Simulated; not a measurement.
# Al on the Ca site in CaF₂: how the atoms around it move

Al on the Ca site in CaF₂, a crystal with space group Fm3̄m: charge state −1, in a supercell of 81 atoms. The atoms were relaxed with PBEsol.

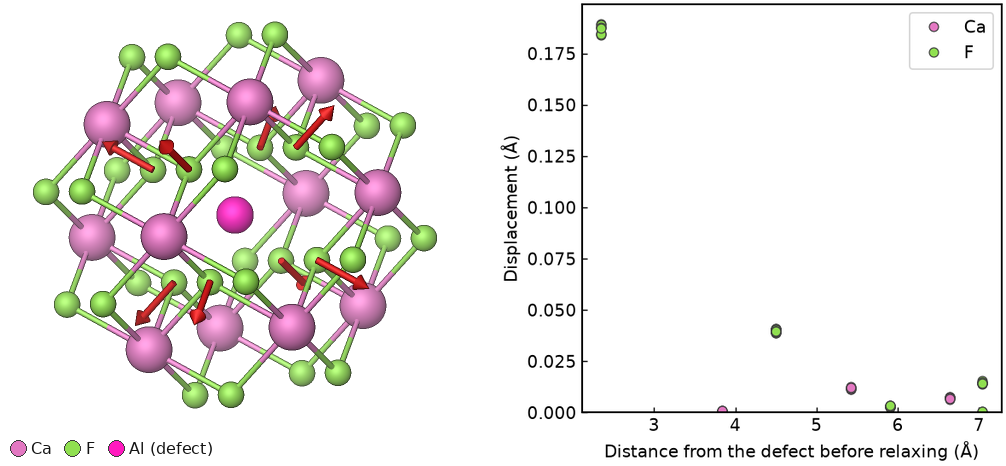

Left: the surroundings of the defect before relaxing, with arrows 8 times as long as the displacements. Right: how far each other atom moves.

The nearest neighbours of the Al atom are eight F. Their distance from it grows from 2.35 to 2.53 Å on average. The largest displacement of another atom is 0.19 Å; beyond 5.7 Å, half the shortest distance between a defect and its periodic image, no atom moves by more than 0.02 Å.

Measured cost: 1.9 min on 4 threads of Arm Neoverse V1, shared host (relaxation of atoms, PBEsol, Ca26AlF54, 81 atoms, charge -1, k-mesh 1×1×1, cutoff 420 eV).
